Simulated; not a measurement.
# Match the bands to the compounds

MoS₂, MoSe₂ and MoTe₂ in single layers of one structure, each computed with PBE and spin–orbit coupling. They differ in one element alone, S, Se and Te, which stand in one column of the periodic table. Each panel has its zero at its own valence-band top.

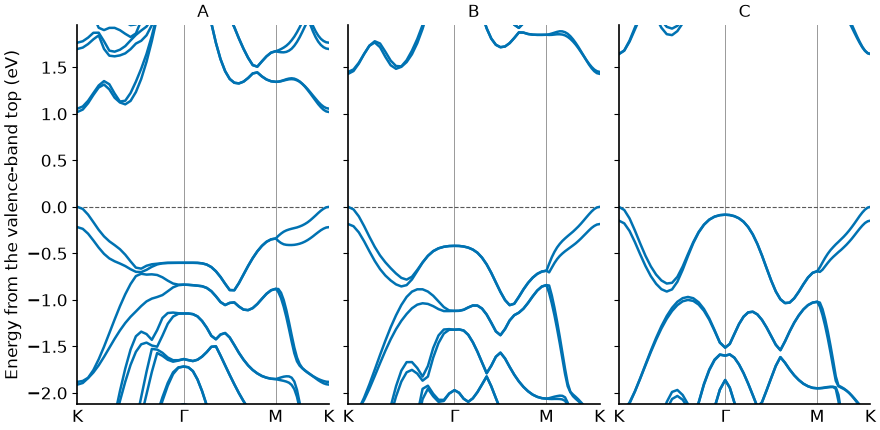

**Which panel shows which compound? The gap falls down the column in these runs.**

A is MoTe₂, B is MoSe₂ and C is MoS₂.

| compound | a (Å) | gap on the path (eV) | kind | valence top | conduction bottom |
| --- | --- | --- | --- | --- | --- |
| MoS₂ | 3.17 | 1.64 | direct | K | K |
| MoSe₂ | 3.29 | 1.43 | direct | K | K |
| MoTe₂ | 3.52 | 1.02 | direct | K | K |

All three gaps are direct on this path. Spin–orbit coupling is included.

Wall times of the underlying runs (SCF and bands, PBE, spin-orbit, 3 atoms, k-mesh 12×12×1, cutoff 420 eV), all on 2 threads of Arm Neoverse V2, shared host:

| formula | wall time |
| --- | --- |
| MoS2 | 64 s |
| MoSe2 | 98 s |
| Te2Mo | 2.1 min |
